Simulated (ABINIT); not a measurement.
Two runs on H6PbCNCl3 (Pm).

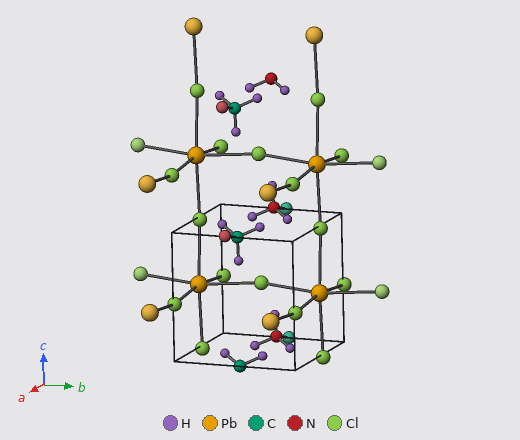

The structure (hydrogen purple, lead orange, carbon teal, nitrogen red, chlorine green). 1×1×2 cells are drawn. Some periodic images of atoms are drawn too.

```xyz
12
Lattice="5.7528 0.0000 0.0000 0.0000 5.7647 0.0000 -0.0026 0.0000 5.8552" Properties=species:S:1:pos:R:3 pbc="T T T"
H     5.0574    2.8823    4.6281
H     4.6784    1.9835    0.2775
H     4.6784    3.7812    0.2775
H     1.3187    2.0425    5.7295
H     1.3187    3.7222    5.7295
H     0.9829    2.8823    1.2671
Pb    2.7255    0.0000    2.8332
C     5.1420    2.8823    5.7196
N     0.8337    2.8823    0.2385
Cl    2.4590    0.0000    5.7121
Cl    2.4677    2.8823    3.0449
Cl    5.5896    0.0000    2.5743
```

The cell and positions are those that the Materials Project relaxed with its own functionals (PBE, PBE+U or r2SCAN), kept fixed. Spin-orbit coupling is left out unless a run names it.

The first (ABINIT, G0W0 on PBEsol, norm-conserving files, 2×2×2 mesh, 167 bands, screening to 103.4 eV, Godby-Needs plasmon pole) moved the gap on the mesh from 2.46 eV to 4.08 eV.

**Question.** What gap does the second give (ABINIT, evGW on PBEsol, norm-conserving files, 2×2×2 mesh, 167 bands, screening to 103.4 eV, Godby-Needs plasmon pole, carried to self-consistency)?

4.78 eV, that is +0.70 eV from the first. Updating W too weakens the screening and widens the gap further.

The 2×2×2 mesh is coarse for this cell, which bears on the long-range parts of exchange and screening.

Where an edge is built on 6p states of lead, bismuth or thallium, scalar-relativistic gaps usually stand too wide, by a few tenths to over one eV.

Measured cost of this study's runs, whether or not they are used above (ABINIT, PBEsol, H6PbCNCl3, 12 atoms, cutoff 37 Ha), all on 8 MPI ranks of AMD EPYC 7B13 (Zen 3), shared host:

| run | k-mesh | bands | screening cutoff | frequencies | runs | wall time |
| --- | --- | --- | --- | --- | --- | --- |
| SCF | 4×4×4 | – | – | – | 1 | 2.2 min |
| states at fixed density | 2×2×2 | 183 | – | – | 1 | 3.2 min |
| screening | 2×2×2 | 167 | 3.8 Ha | plasmon pole | 1 | 92 s |
| G0W0 self-energy | 2×2×2 | 167 | 3.8 Ha | plasmon pole | 1 | 21 s |
| screening, one cycle | 2×2×2 | 167 | 3.8 Ha | plasmon pole | 6 | 54 s to 1.7 min each |
| evGW self-energy, one cycle | 2×2×2 | 167 | 3.8 Ha | plasmon pole | 3 | 5.4 min each |

Each time is that of one step. Some steps read the files of earlier runs, which need not all be listed here.

[Paths, hosts, dates, memory and timing lines, banners, echoed tables and standing remarks are left out of the program output.]

[Logs are printed without paths, hosts, clocks, repeated set-up lines and the standing remarks that a program may print on its own settings, such as how far it seeks lower states.]

[Runs of the session that timed out or met a known fault of the program may be left out.]

[Hosts, paths, dates, database ids (printed as entryN), source tags and the programs' standing remarks are cut or masked in the printed files.]

[G0W0 gaps are taken among the corrected bands and points alone; a level outside them can change the order at an edge.]

[Where the unnamed code stands beside ABINIT at settings called matched, ABINIT's density can come from a denser mesh and the files from another edition; pairs whose starting gaps differed by over 0.03 eV were left out, so agreement reads better than it is.]
